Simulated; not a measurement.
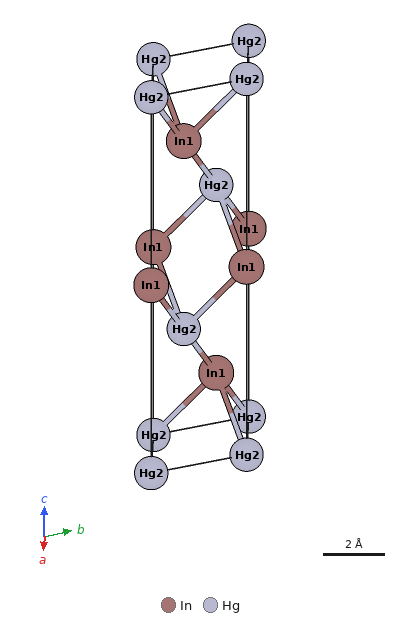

Fig. 1: The structure as given in the input (ball-and-stick view of the cell 3 times as large as that of the calculation, set on its symmetry axes, seen at an oblique angle; atoms are numbered from 1 in the order of the input).

# InHg: single-point calculation

The run: single-point calculation of InHg (2 atoms in the cell). Method and program: DFT PBEsol, scalar-relativistic, plane waves, PAW, no spin polarisation.

The structure derives from an entry of the Crystallography Open Database. Figures and captions count atoms from 1; the log counts them from 0 in places.

**Input file**
```yaml
crystal:
  lattice:
    - [1.7860015713, 1.031148488, 4.38933]
    - [-1.7860015713, 1.031148488, 4.38933]
    - [0.0, -2.062296976, 4.38933]
  atoms:
    - { symbol: In, position: [0.5, 0.5, 0.5] }
    - { symbol: Hg, position: [0.0, 0.0, 0.0] }
basis:
  ecutwfc: 420
kpoints:
  mp_grid: { grid: [15, 15, 15] }
hamiltonian:
  xc: pbesol
scf:
  occupations: { method: gaussian, width: 0.15 }
output:
  forces: true
  stress: true
  eigenvalues: true
  write_density: true
  write_potential: true
  elf: true
  volumetric_format: npy
```

Machine: 1 thread of an Arm (aarch64) CPU, shared host.

Launch command:
```bash
dft run input.yaml --threads 1 --pin off --max-ram 1228MiB --backend cpu --events-out ev --progress --plain --runs-dir out
```

**Output**
```
Engine: dft, aarch64-unknown-linux-gnu
Pseudopotentials: kind: paw
Pseudopotential: In, paw, valence charge 13, recommended cutoff 420 eV (normal), In.paw
Pseudopotential: Hg, paw, valence charge 20, recommended cutoff 420 eV (normal), Hg.paw
Functional definition: PBEsol
  exchange = pbesol_x
  correlation = pbesol_c
Crystal: 2 atoms, lattice volume = 48.501 Å³
Basis set: ecut = 420 eV, 915 PW (Γ), exchange–correlation on 72×72×72 points (8 copies of the dense FFT grid, shifted against one another)
Bands: 21, of which v1, the nominal top of the filled ones, is band 17 counted from 1 (16 counted from 0)
Symmetry: 12 space group operations
Space group: R-3m (ITA 166), of the structure as read, at distance tolerance 3.6e-5 Å
k-points: 344 of 3375
Non-local potential: In, projectors of the file, l = 0: 2, l = 1: 2, l = 2: 2, l = 3: 2
Non-local potential: Hg, projectors of the file, l = 0: 3, l = 1: 2, l = 2: 2, l = 3: 1
PAW form: soft (Blöchl's): semilocal exchange-correlation on the pseudo side does not see the compensation charge
PAW frozen core: In, regenerated for the run's functional, and the local potential with it (the file was generated under x = pbe(κ = 0.804, μ = 0.2195149727645171), c = pbe(β = 0.06672455060314922))
PAW frozen core: Hg, regenerated for the run's functional, and the local potential with it (the file was generated under x = pbe(κ = 0.804, μ = 0.2195149727645171), c = pbe(β = 0.06672455060314922))
PAW one-centre angular grid: In, 590 points (default); XC on 64 Gauss nodes
PAW one-centre angular grid: Hg, 590 points (default); XC on 64 Gauss nodes
Initial density: superposition of atomic densities (neutral atoms: chi_scale 0, normalization atom), corrected by the library's trained network
Initial wavefunctions: pseudopotential atomic-orbital guess
Functional: x = pbesol(κ = 0.804, μ = 0.12345679012345678), c = pbesol(β = 0.046)
SCF iter   1: F=—  HF=-19193.492175 eV  |F-HF|=—  |Δ(HF+E_count)|=         —  Δρ=3.70e-3  dr2=7.81e-3  ethr=1.77e-3  ⟨swp⟩=5.8  Hψ=31127  notcnv=0
preconditioner: auto → Kerker (q_TF=auto, 2.559 Å⁻¹)  [metal: Δε(μ)=0.021 eV  Ē_g=14.332 eV  σ=0.150 eV  W_gap=0.08  n_scr=14 (ndim 8)  ℏωp=26.7 eV  f_vac=0.000  D(μ)=0.93/eV (n_scr^D=2)]
SCF iter   2: F=—  HF=-19193.490118 eV  |F-HF|=—  |Δ(HF+E_count)|=   2.06e-3  Δρ=1.50e-3  dr2=1.61e-3  ethr=2.37e-5  ⟨swp⟩=2.6  Hψ=14127  notcnv=0  defer=1
SCF iter   3: F=—  HF=-19193.489575 eV  |F-HF|=—  |Δ(HF+E_count)|=   5.43e-4  Δρ=5.32e-4  dr2=1.81e-4  ethr=4.86e-6  ⟨swp⟩=2.2  Hψ=10436  notcnv=0  defer=1
SCF iter   4: F=—  HF=-19193.489532 eV  |F-HF|=—  |Δ(HF+E_count)|=   4.30e-5  Δρ=1.28e-4  dr2=1.15e-5  ethr=5.50e-7  ⟨swp⟩=2.6  Hψ=11188  notcnv=0  defer=2
SCF iter   5: F=—  HF=-19193.489533 eV  |F-HF|=—  |Δ(HF+E_count)|=   1.42e-6  Δρ=5.88e-5  dr2=1.42e-6  ethr=3.50e-8  ⟨swp⟩=2.0  Hψ=9523  notcnv=0  defer=1
SCF iter   6: F=—  HF=-19193.489533 eV  |F-HF|=—  |Δ(HF+E_count)|=   2.55e-7  Δρ=1.68e-5  dr2=1.28e-7  ethr=4.32e-9  ⟨swp⟩=2.0  Hψ=11744  notcnv=0  defer=1
SCF iter   7: F=-19193.489533 eV  HF=-19193.489533 eV  |F-HF|=2.30e-9  |Δ(HF+E_count)|=   6.39e-9  Δρ=3.66e-6  dr2=8.52e-9  ethr=3.03e-10  ⟨swp⟩=9.1  Hψ=41116  notcnv=0
SCF 1 converged in 7 iterations: F = -19193.489533 eV  dr2 = 8.52e-9
  greatest PAW one-centre occupation: 1.000 electrons in one spin orbital (limit 2), on the Hg atom at site 1 (counted from 0), in its partial waves of l = 0
SCF converged after 7 iterations
Free energy (F): -19193.489533 eV
Harris-Foulkes:  -19193.489533 eV  (|F-HF|=2.30e-9)
Internal energy: -19193.479082 eV  (E = F + TS)
E sigma→0 (E₀):  -19193.484308 eV
Entropy (-TS):   -0.010451 eV (-5.225 meV/atom)
Fermi energy:    12.800634 eV
--- Per-component energies (eV) ---
  E_band       = -427.812346
  E_kinetic    = 846.779581
  E_local      = -3768.196664  (includes V_loc(G=0)·N_el)
  E_nonlocal   = 442.692023
  E_hartree    = 1578.606205
  E_xc         = -433.732282
  E_vxc        = -363.137326  (∫ρ·V_xc dr)
  E_paw        = -13882.287041  (= ΣΔE_a)
  E_vpaw       = -743.158914  (= ΣTr[D̂ρ^β])
  E_aug_tail   = 0.000909  (compensation charges beyond the density's cutoff)
  E_ewald      = -3977.906367
  E_core_change = 0.564554  (= ΣΔE_core)
  E_smearing   = -0.010451  (= −TS)
  E_closure    = -0.000000  (closes the sum)
  Σ components = -19193.489533   (vs F -19193.489533, Δ=0.00e0)
--- Forces (eV/Å), atoms counted from 1 ---
  atom   1  In     0.00000000     0.00000000    -0.00000000
  atom   2  Hg     0.00000000     0.00000000     0.00000000
  max |Σ_I F_I| component: 1.68e-29 eV/Å
--- Stress (GPa, compression-positive) ---
        0.663027      -0.000000       0.000000
       -0.000000       0.663027       0.000000
        0.000000       0.000000       0.075179
  P = ⅓ Tr σ = 0.4671 GPa (4.671 kbar)
--- Band table (eV; the first three rows and the last of 344) ---
  k-point 0: bands = ["-102.5235", "-50.9339", "-50.8777", "-50.8777", "-1.8274", "-1.8085", "-1.8085", "-1.7179", "-1.7179", "3.0475", "5.2684", "5.6228", "5.6228", "5.8422", "5.8422", "11.6875", "13.2420", "19.2966", "19.2966", "22.2816", "23.1117"]
  k-point 1: bands = ["-102.5235", "-50.9338", "-50.8780", "-50.8778", "-1.8227", "-1.8091", "-1.8011", "-1.7214", "-1.7174", "3.1270", "5.2892", "5.6095", "5.6444", "5.8081", "5.8312", "11.7099", "13.3688", "18.6701", "19.2002", "21.9949", "22.6663"]
  k-point 2: bands = ["-102.5235", "-50.9338", "-50.8787", "-50.8780", "-1.8221", "-1.7980", "-1.7805", "-1.7312", "-1.7154", "3.3626", "5.3395", "5.5807", "5.7048", "5.7201", "5.8013", "11.7633", "13.7369", "17.3051", "18.9581", "21.3075", "21.5998"]
  k-point 343: bands = ["-102.5235", "-50.9339", "-50.8780", "-50.8778", "-1.7967", "-1.7891", "-1.7839", "-1.6998", "-1.6938", "4.9997", "5.1488", "5.5515", "5.5614", "5.7781", "5.8712", "5.9817", "19.1058", "19.7950", "20.8750", "22.0642", "22.6340"]
```

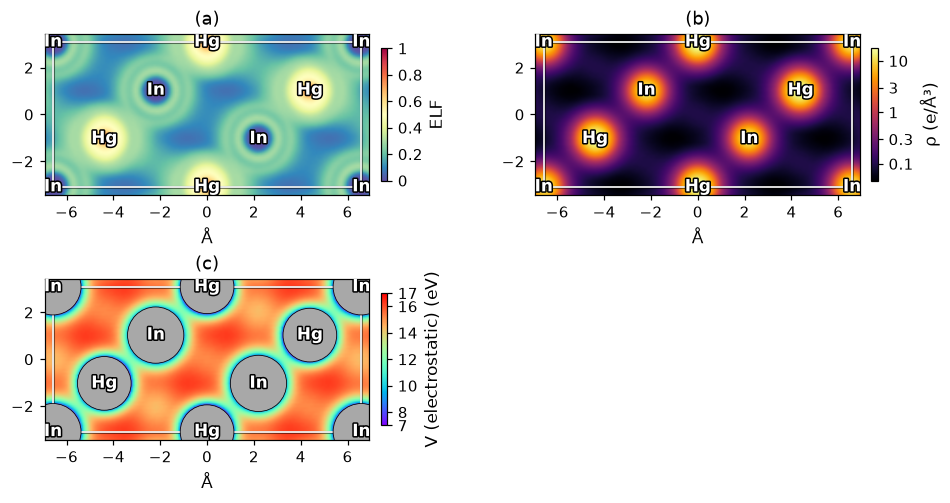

Fig. 2: (a) ELF; (b) valence charge density (pseudo); (c) electrostatic potential energy of an electron on the (110) plane of the conventional cell. Grey discs, where drawn, cover atomic cores. Atoms in the plane: In and Hg. In–Hg (3.01 Å): ρ is about 0.22 e/Å³ halfway; the ELF is about 0.25 at the midpoint (no shared electron pair). Away from the nuclei the density in this plane falls to 0.05 e/Å³ at its lowest. The strong features right at Hg lie inside the PAW spheres (semicore, d or f shells) and say nothing about bonding. Outside the cores the potential energy rises away from the atoms and is highest about 2.2 Å from the nearest atoms; outside the discs it spans about 8 eV, and its zero is arbitrary. Core electrons are frozen (PAW), so the fields are smoothed inside the atomic spheres.

**Summary**

```csv
quantity,value
outcome,converged
space group (tolerance 0.01 Å),R-3m (166)
electrons treated,33
free energy,−19193.4895 eV
Fermi energy,12.801 eV
gap on the k-point mesh,none (metallic)
pressure,0.47 GPa
largest force (length of the vector),under 0.001 eV/Å
wall time,22 s
peak memory,0.61 GiB
```

**Notes**

Spin–orbit coupling is left out, which matters for Hg.
